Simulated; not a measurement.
## ZrO2 (P2_1/c): the host for defect calculations

Aim: the runs on the perfect crystal ZrO2 (P2_1/c) that a defect calculation needs first.

Calculated with an electronic-structure code; plane-wave PAW DFT, PBEsol; relaxation of the host's cell and atoms; PAW set soft_1, in the first sound run; inputs show where later runs differ.

**1. The starting structure**

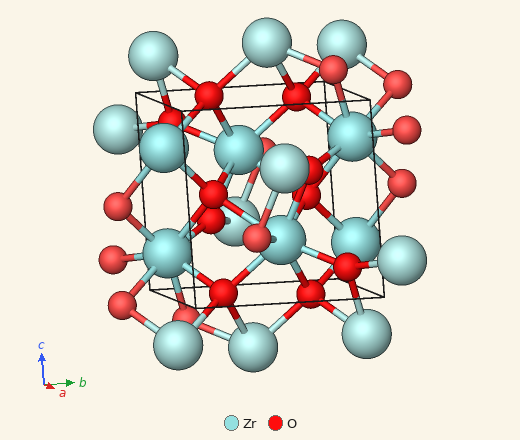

The cell as given, slightly off an axis (zirconium light teal, oxygen red). Some periodic images of atoms are drawn too.

**2. Host cell relaxation**

Lattice and positions are set free, within the symmetry that the program keeps.

cell/input.yaml

```yaml
crystal:
  lattice:
    - [5.1539878, 0.0, 0.0]
    - [0.0, 5.2281087, 0.0]
    - [-0.873866, 0.0, 5.2575678]
  atoms:
    - { symbol: Zr, position: [0.72369083, 0.95785343, 0.79040241] }
    - { symbol: Zr, position: [0.72369083, 0.54214657, 0.29040241] }
    - { symbol: Zr, position: [0.27630917, 0.45785343, 0.70959759] }
    - { symbol: Zr, position: [0.27630917, 0.04214657, 0.20959759] }
    - { symbol: O, position: [0.0692086, 0.16628806, 0.84382813] }
    - { symbol: O, position: [0.0692086, 0.33371194, 0.34382813] }
    - { symbol: O, position: [0.55069697, 0.25742044, 0.02139567] }
    - { symbol: O, position: [0.44930303, 0.75742044, 0.47860433] }
    - { symbol: O, position: [0.55069697, 0.24257956, 0.52139567] }
    - { symbol: O, position: [0.44930303, 0.74257956, 0.97860433] }
    - { symbol: O, position: [0.9307914, 0.66628806, 0.65617187] }
    - { symbol: O, position: [0.9307914, 0.83371194, 0.15617187] }
basis:
  ecutwfc: 420
  xc_grid: 2
hamiltonian:
  xc: pbesol
  pseudopotentials: { kind: paw, paw: { folder: soft_1 }, xc_functional: pbe }
kpoints:
  mp_grid: { grid: [6, 6, 5] }
scf:
  occupations: { method: fixed }
  max_iter: 100
relax:
  f_tol: 0.005
  max_steps: 60
  cell: {}
output:
  forces: true
  stress: true
checkpoint:
  write: "../cell.run"
  compress: false
  write_wavefunctions: false
  write_every: 100000
```

Started as:

```sh
dft run input.yaml --threads 32 --pin off --max-ram 84787MiB --backend cuda --events-out ev --progress --plain --runs-dir out --max-vram 78GiB
```

Numbers of over 12 decimals in the logs are rounded to 6 here.

Output:

```text
[... repeated set-up lines and file paths are left out, and long positions are rounded to six places ...]
Engine: dft, aarch64-unknown-linux-gnu
Pseudopotentials: kind: paw
Pseudopotential: Zr, paw, valence charge 12, recommended cutoff 420 eV (normal), soft_1/Zr.paw
Pseudopotential: O, paw, valence charge 6, recommended cutoff 420 eV (normal), soft_1/O.paw
Functional definition: PBEsol
  exchange = pbesol_x
  correlation = pbesol_c
[...]
Crystal: 12 atoms, lattice volume = 141.668 Å³
Basis set: ecut = 420 eV, 2769 PW (Γ), exchange–correlation on 72×72×72 points (8 copies of the dense FFT grid, shifted against one another)
Bands: 60, of which v1, the nominal top of the filled ones, is band 48 counted from 1 (47 counted from 0)
Symmetry: 4 space group operations
Space group: P21/c (ITA 14), of the structure as read, at distance tolerance 5.2e-5 Å
k-points: 64 of 180
Non-local potential: Zr, projectors of the file, l = 0: 3, l = 1: 2, l = 2: 2, l = 3: 1
Non-local potential: O, projectors of the file, l = 0: 2, l = 1: 2, l = 2: 1
PAW form: soft (Blöchl's): semilocal exchange-correlation on the pseudo side does not see the compensation charge
PAW frozen core: Zr, regenerated for the run's functional, and the local potential with it (the file was generated under x = pbe(κ = 0.804, μ = 0.219515), c = pbe(β = 0.066725))
PAW frozen core: O, regenerated for the run's functional, and the local potential with it (the file was generated under x = pbe(κ = 0.804, μ = 0.219515), c = pbe(β = 0.066725))
PAW one-centre angular grid: Zr, 590 points (default); XC on 64 Gauss nodes
PAW one-centre angular grid: O, 110 points (default); XC on 64 Gauss nodes
Initial density: superposition of atomic densities (chi_scale 0.1, normalization cell, long waves kept (reshape's long-wave potential 0.02 eV rms))
Initial wavefunctions: pseudopotential atomic-orbital guess
[...]
Functional: x = pbesol(κ = 0.804, μ = 0.123457), c = pbesol(β = 0.046)
SCF iter   1: F=—  HF=-21023.572577 eV  |Δ(HF+E_count)|=         —  Δρ=5.12e-2  dr2=3.32e0  Hψ=12854
preconditioner: auto → Resta (q_TF=auto, 2.557 Å⁻¹)  ε∞=4.1  [insulator: Δε(μ)=3.447 eV  Ē_g=16.698 eV  n_scr=34 (ndim 8)  ℏωp=29.3 eV  f_vac=0.000  ε∞_Penn≈4.1]
SCF iter   2: F=—  HF=-21023.315486 eV  |Δ(HF+E_count)|=   2.57e-1  Δρ=3.02e-2  dr2=1.10e0  Hψ=4496
SCF iter   3: F=—  HF=-21023.238247 eV  |Δ(HF+E_count)|=   7.72e-2  Δρ=1.38e-2  dr2=2.76e-1  Hψ=5095
automatic band count: iteration 3 solves 56 bands in place of 60: the levels show a gap, and the empty bands left out lie too high to hold charge; the band table lists the bands solved (type scf.n_extra_bands for more)
[...]
SCF 1 converged in 9 iterations: F = -21023.195216 eV  dr2 = 3.51e-8
  greatest PAW one-centre occupation: 0.996 electrons in one spin orbital (limit 2), on the Zr atom at site 2 (counted from 0), in its partial waves of l = 0
relax step   1: F+E_penalty+E_count = -21023.19521624 eV  Δ(F+E_penalty+E_count) = +0.000e0 eV  max|allowed force component| = 6.885e-2 eV/Å  Δτ_max = 0.0000 Å  P = -3.245 GPa  Ω = 141.668 Å³  (9 SCF iters, dr2 threshold 1.00e-7 eV, accepted)
[... the SCF cycles and remarks between the steps are left out from here to the last step ...]
relax step   2: F+E_penalty+E_count = -21023.22150219 eV  Δ(F+E_penalty+E_count) = -2.629e-2 eV  max|allowed force component| = 4.329e-2 eV/Å  Δτ_max = 0.0075 Å  P = +0.820 GPa  Ω = 139.136 Å³  energy of the carried Pulay correction = +6.635e-3 eV  (6 SCF iters, dr2 threshold 1.20e-6 eV, accepted)
relax step   8: F+E_penalty+E_count = -21023.21772392 eV  Δ(F+E_penalty+E_count) = -1.603e-4 eV  max|allowed force component| = 9.122e-4 eV/Å  Δτ_max = 0.0022 Å  P = -0.003 GPa  Ω = 139.538 Å³  energy of the carried Pulay correction = +1.378e-4 eV  (5 SCF iters, dr2 threshold 2.41e-8 eV, accepted)
[...]
iter 1 solved again at ethr=1.64e-8 eV; its pass at ethr=3.10e-3 eV (dr2=1.57e-5 eV) is discarded
SCF iter   1: F=—  HF=-21023.217613 eV  |Δ(HF+E_count)|=         —  Δρ=3.72e-6  dr2=5.83e-9  Hψ=24512
[...]
SCF iter   2: F=—  HF=-21023.217598 eV  |Δ(HF+E_count)|=   1.48e-5  Δρ=1.86e-6  dr2=1.31e-9  Hψ=7814
SCF iter   3: F=—  HF=-21023.217598 eV  |Δ(HF+E_count)|=  8.66e-10  Δρ=9.58e-7  dr2=4.03e-10  Hψ=4615
SCF iter   4: F=-21023.217598 eV  HF=-21023.217598 eV  |Δ(HF+E_count)|=  4.47e-10  Δρ=2.96e-7  dr2=9.32e-11  Hψ=20396
SCF 9 converged in 4 iterations: F = -21023.217598 eV  dr2 = 9.32e-11
relax step   9: F+E_penalty+E_count = -21023.21759774 eV  Δ(F+E_penalty+E_count) = +1.262e-4 eV  max|allowed force component| = 9.071e-4 eV/Å  Δτ_max = 0.0000 Å  P = -0.004 GPa  Ω = 139.538 Å³  stress off target by 9.27e-3 GPa  SCF on the basis re-selected at this cell (its energy is not comparable with the rows above)  (4 SCF iters)
basis re-selected at this cell: Δ(F+E_penalty+E_count) = +1.262e-4 eV, ΔP = -0.001 GPa vs the last step (what re-selecting the basis moved, of the pressure what is left beyond the Pulay correction that the steps carried, after the strain that the cell walked [...]
SCF converged after 4 iterations
Free energy (F): -21023.217598 eV
Harris-Foulkes:  -21023.217598 eV  (|F-HF|=2.55e-11)
Internal energy: -21023.217598 eV  (E = F + TS)
E sigma→0 (E₀):  -21023.217598 eV
Fermi energy:    10.443520 eV
--- Per-component energies (eV) ---
  E_band       = -364.934221
  E_kinetic    = 2618.861253
  E_local      = -4937.108270  (includes V_loc(G=0)·N_el)
  E_nonlocal   = 714.969085
  E_hartree    = 1713.916935
  E_xc         = -1187.478902
  E_vxc        = -1464.820974  (∫ρ·V_xc dr)
  E_paw        = -12892.315557  (= ΣΔE_a)
  E_vpaw       = -724.675332  (= ΣTr[D̂ρ^β])
  E_aug_tail   = 0.006124  (compensation charges beyond the density's cutoff)
  E_ewald      = -7055.013453
  E_core_change = 0.945187  (= ΣΔE_core)
  E_smearing   = -0.000000  (= −TS)
  E_closure    = -0.000000  (closes the sum)
  Σ components = -21023.217598   (vs F -21023.217598, Δ=0.00e0)
--- Forces (eV/Å), atoms counted from 1 ---
  atom   1  Zr    -0.00000920     0.00000145     0.00003324
  atom   2  Zr    -0.00000920    -0.00000145     0.00003324
  atom   3  Zr     0.00000920     0.00000145    -0.00003324
  atom   4  Zr     0.00000920    -0.00000145    -0.00003324
  atom   5  O      0.00090714     0.00055178    -0.00005568
  atom   6  O      0.00090714    -0.00055178    -0.00005568
  [... 6 more lines of this table ...]
  max |Σ_I F_I| component: 1.08e-19 eV/Å
--- Stress (GPa, compression-positive) ---
       -0.004548       0.000000       0.001149
        0.000000       0.002452       0.000000
        0.001149       0.000000      -0.008989
  P = ⅓ Tr σ = -0.0037 GPa (-0.037 kbar)
--- Band table (eV; the first three rows and the last of 64) ---
  k-point 0: bands = ["-36.8815", "-36.8138", "-36.8059", "-36.8037", "-15.6209", "-15.5577", "-15.5555", "-15.1895", "-15.0957", [... rest cut ...]
  k-point 1: bands = ["-36.8747", "-36.8187", "-36.8060", "-36.8055", "-15.5845", "-15.5185", "-15.4929", "-15.2361", "-15.1607", [... rest cut ...]
--- Relaxed structure (7 steps of the walk, 7 accepted, 2 SCFs on fresh bases) ---
  F+E_penalty+E_count = -21023.21759774 eV   max|allowed force component| = 9.071e-4 eV/Å   (the final SCF, on the basis selected at the relaxed cell)
  cell:  # Å, volume = 139.5383 Å³
    - [5.127908, 7.896461396187345e-19, -0.0071125]
    - [8.010022554694678e-19, 5.211228, 5.831122196204252e-18]
    - [-0.876700, 5.730093496267719e-18, 5.222932]
  atoms:
    - { symbol: Zr, position: [0.722848, 0.956728, 0.790526] }
    - { symbol: Zr, position: [0.722848, 0.543272, 0.290526] }
    - { symbol: Zr, position: [0.277152, 0.456728, 0.709474] }
    - { symbol: Zr, position: [0.277152, 0.043272, 0.209474] }
    - { symbol: O, position: [0.069978, 0.163525, 0.841347] }
    - { symbol: O, position: [0.069978, 0.336475, 0.341347] }
  [... 6 more lines of this table ...]
```

It took 7.1 s on 1 × NVIDIA GB200 with 32 threads of Arm Neoverse V2, shared host; peak memory 0.95 GiB.

Step by step:

| step | energy less that of the first step (eV) | largest force component (eV/Å) | pressure (GPa) | volume (Å³) |
| --- | --- | --- | --- | --- |
| 1 | 0.0000 | 0.0688 | -3.25 | 141.67 |
| 2 | -0.0263 | 0.0433 | 0.82 | 139.14 |
| 3 | -0.0268 | 0.0229 | 0.04 | 139.65 |
| 4 | -0.0269 | 0.0143 | -0.04 | 139.69 |
| 5 | -0.0272 | 0.0073 | -0.01 | 139.64 |
| 6 | -0.0274 | 0.0029 | 0.01 | 139.59 |
| 7 | -0.0223 | 0.0029 | -0.06 | 139.59 |
| 8 | -0.0225 | 0.0009 | 0.00 | 139.54 |
| 9* | -0.0224 | 0.0009 | 0.00 | 139.54 |

Relaxation steps marked * repeat the geometry before them on a plane-wave basis chosen anew for their cell, so energy and pressure can jump there. The log counts 2 steps on a newly chosen plane-wave basis, not all of them marked here; energy and pressure can jump at such steps.

Forces are held to the 4 operations that the run works with; a distortion that breaks them can't arise in this run.

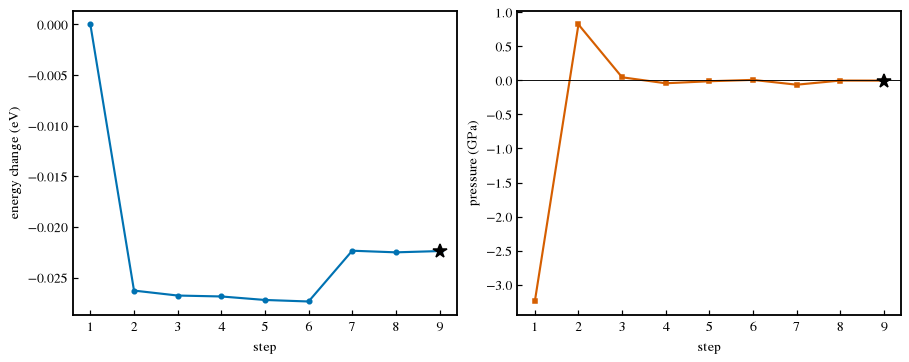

Energy and pressure along the relaxation. Stars mark steps on a basis chosen anew.

| cell as run | before | after | change |
| --- | --- | --- | --- |
| a (Å) | 5.154 | 5.128 | -0.5 % |
| b (Å) | 5.228 | 5.211 | -0.3 % |
| c (Å) | 5.330 | 5.296 | -0.6 % |
| β (°) | 99.44 | 99.61 | +0.2 % |
| volume (Å³/atom) | 11.81 | 11.63 | -1.5 % |

The atoms that moved most (Å, as changes of fractional coordinates times the final cell):

| atom | dx | dy | dz | length |
| --- | --- | --- | --- | --- |
| O12 | -0.006 | 0.014 | 0.013 | 0.020 |
| O6 | 0.006 | 0.014 | -0.013 | 0.020 |
| O11 | -0.006 | -0.014 | 0.013 | 0.020 |
| O5 | 0.006 | -0.014 | -0.013 | 0.020 |
| Zr2 | -0.004 | 0.006 | 0.001 | 0.007 |
| Zr1 | -0.004 | -0.006 | 0.001 | 0.007 |
| Zr4 | 0.004 | 0.006 | -0.001 | 0.007 |
| Zr3 | 0.004 | -0.006 | -0.001 | 0.007 |

This step gave:

```yaml
pressure: -0.003695 GPa
```

The relaxation ends with a largest force component of 9.1e-4 eV/Å and a pressure of 0.00 GPa.

**3. Dielectric tensors of the host**

The response to a uniform electric field gives the electronic dielectric tensor.

This step: plane-wave PAW DFPT, PBEsol; dielectric tensors, Born charges and zone-centre modes of the host; PAW set soft_1.

eps/input.yaml

```yaml
crystal:
  lattice:
    - [5.1279083163, 0.0, -0.0071125001]
    - [0.0, 5.2112279209, 0.0]
    - [-0.8766996267, 0.0, 5.2229316043]
  atoms:
    - { symbol: Zr, position: [0.7228482262, 0.956728372, 0.7905263313] }
    - { symbol: Zr, position: [0.7228482262, 0.543271628, 0.2905263313] }
    - { symbol: Zr, position: [0.2771517738, 0.456728372, 0.7094736687] }
    - { symbol: Zr, position: [0.2771517738, 0.043271628, 0.2094736687] }
    - { symbol: O, position: [0.0699781314, 0.1635245298, 0.8413470271] }
    - { symbol: O, position: [0.0699781314, 0.3364754702, 0.3413470271] }
    - { symbol: O, position: [0.5513387855, 0.2577180443, 0.0204873365] }
    - { symbol: O, position: [0.4486612145, 0.7577180443, 0.4795126635] }
    - { symbol: O, position: [0.5513387855, 0.2422819557, 0.5204873365] }
    - { symbol: O, position: [0.4486612145, 0.7422819557, 0.9795126635] }
    - { symbol: O, position: [0.9300218686, 0.6635245298, 0.6586529729] }
    - { symbol: O, position: [0.9300218686, 0.8364754702, 0.1586529729] }
basis:
  ecutwfc: 420
hamiltonian:
  xc: pbesol
  pseudopotentials: { kind: paw, paw: { folder: soft_1 }, xc_functional: pbe }
kpoints:
  mp_grid: { grid: [5, 5, 5] }
scf:
  occupations: { method: fixed }
  max_iter: 100
phonons:
  method: dfpt
  dielectric: true
  rigid_motions: translations
```

Output:

```text
[...]
Crystal: 12 atoms, lattice volume = 139.538 Å³
Basis set: ecut = 420 eV, 2735 PW (Γ), exchange–correlation on 72×72×72 points (8 copies of the dense FFT grid, shifted against one another)
Bands: 60, of which v1, the nominal top of the filled ones, is band 48 counted from 1 (47 counted from 0)
Symmetry: 4 space group operations
k-points: 63 of 125 (irreducible under 1 space group operation, time reversal used)
[...]
SCF iter   1: F=—  HF=-21023.643651 eV  |Δ(HF+E_count)|=         —  Δρ=5.20e-2  dr2=3.43e0  Hψ=12273
[...]
SCF iter   2: F=—  HF=-21023.354011 eV  |Δ(HF+E_count)|=   2.90e-1  Δρ=3.06e-2  dr2=1.13e0  Hψ=4608
[...]
SCF iter  11: F=-21023.217618 eV  HF=-21023.217618 eV  |Δ(HF+E_count)|=  6.84e-10  Δρ=1.97e-7  dr2=5.66e-11  Hψ=23947
SCF 1 converged in 11 iterations: F = -21023.217618 eV  dr2 = 5.66e-11
[...]
the response reads at least the filled bands of the reference SCF and the lowest empty band at each k-point, and that SCF's band table does not vouch for those bands. The notice of the band table in this run's record says why
[...]
NSCF: frozen V_eff on 1 k-points
[...]
NSCF: frozen V_eff on 39 k-points, pencils in batches of 32, up to order 240
[...]
DFPT response loops at q = (0, 0, 0) (fractional): preconditioner auto → Resta (q_TF=auto, 2.563 Å⁻¹)  ε∞=4.1 (no band partly filled); β = 1.00, the filter's whole step (`scf.mixing.beta` (0.50) is not read by the response loops at its default; [...]
[...]
DFPT response loops at Γ: preconditioner auto → Resta (q_TF=auto, 2.563 Å⁻¹)  ε∞=4.1 (no band partly filled); β = 1.00, the filter's whole step (`scf.mixing.beta` (0.50) is not read by the response loops at its default; [...]
── the response to a field inside a basis, on 6×6×6 k-points: an SCF that follows is theirs, and a resumed run solves both again ──
[...]
SCF 1 converged in 5 iterations: F = -21023.002618 eV  dr2 = 3.06e-8
[...]
SCF converged after 11 iterations
[...]
296.27      1             2.9694
        307.36      1             0.0000
        308.48      1            71.9658
        312.73      1             0.0000
        324.38      1             0.0000
        337.52      1             0.0000
        340.78      1            30.3565
        348.62      1            55.1999
        375.43      1             0.0000
        377.34      1             0.0000
        390.24      1            52.0718
        404.15      1            30.2893
        458.99      1             0.0000
        467.56      1            18.4956
        475.21      1            30.8649
        479.77      1             0.0000
        525.21      1             0.0000
        536.05      1             0.0000
        560.89      1            14.4302
        591.76      1             0.0000
        617.77      1             0.0000
        625.98      1             0.1253
        703.25      1            18.1510
        736.10      1             0.0000
  optical modes at Γ + LO–TO along q̂ = [1.0000, 0.0000, 0.0000]:
      ω (cm⁻¹)  modes    IR ((D/Å)²/amu)
        106.77      1             0.0000
        167.86      1             0.0000
        174.00      1             0.0000
        175.19      1             0.0654
        183.06      1             0.0000
        219.49      1             0.0000
        233.70      1             6.0832
        238.28      1             0.0081
        249.10      1            19.3788
        296.80      1             0.4778
        307.36      1             0.0000
        312.73      1             0.0000
        324.38      1             0.0000
        337.52      1             0.0000
        340.78      1            30.3565
        348.40      1            50.7268
[...]
optical modes at Γ + LO–TO along q̂ = [0.0000, 1.0000, 0.0000]:
      ω (cm⁻¹)  modes    IR ((D/Å)²/amu)
[...]
optical modes at Γ + LO–TO along q̂ = [0.0000, 0.0000, 1.0000]:
      ω (cm⁻¹)  modes    IR ((D/Å)²/amu)
[...]
467.56      1            18.4956
        471.48      1            29.4439
        479.77      1             0.0000
        525.21      1             0.0000
        536.05      1             0.0000
        560.89      1            14.4302
        591.76      1             0.0000
        617.77      1             0.0000
        625.98      1             0.1253
        654.51      1            90.1969
        706.80      1            24.6418
        736.10      1             0.0000
```

Wall time 17 s (1 × NVIDIA GB200 with 32 threads); peak memory 3.2 GiB; 2.3 min of CPU time.

The column dr2 measures how far the density is from self-consistency, as an energy; F and HF (Harris–Foulkes) agree once it is small.

Electronic dielectric tensor:

```
5.40 0.00 0.17
0.00 5.46 0.00
0.17 0.00 5.07
```

Static dielectric tensor:

```
23.33  0.00  1.23
 0.00 21.49  0.00
 1.23  0.00 17.10
```

The principal values of the electronic dielectric tensor are 5.00, 5.46 and 5.47. The principal values of the static dielectric tensor are 16.87, 21.49 and 23.57.

(Continued in part 2 of 2.)

[Logs are printed without paths, hosts, clocks, repeated set-up lines and the standing remarks that a program may print on its own settings, such as how far it seeks lower states.]

[Hosts, paths, dates, database ids (printed as entryN), source tags and the programs' standing remarks are cut or masked in the printed files.]

[Runs of the host that timed out are not shown.]

[For some hosts the program warned that the k-mesh of the response run may be too coarse for force constants and the static dielectric constant; such warnings are not always shown.]
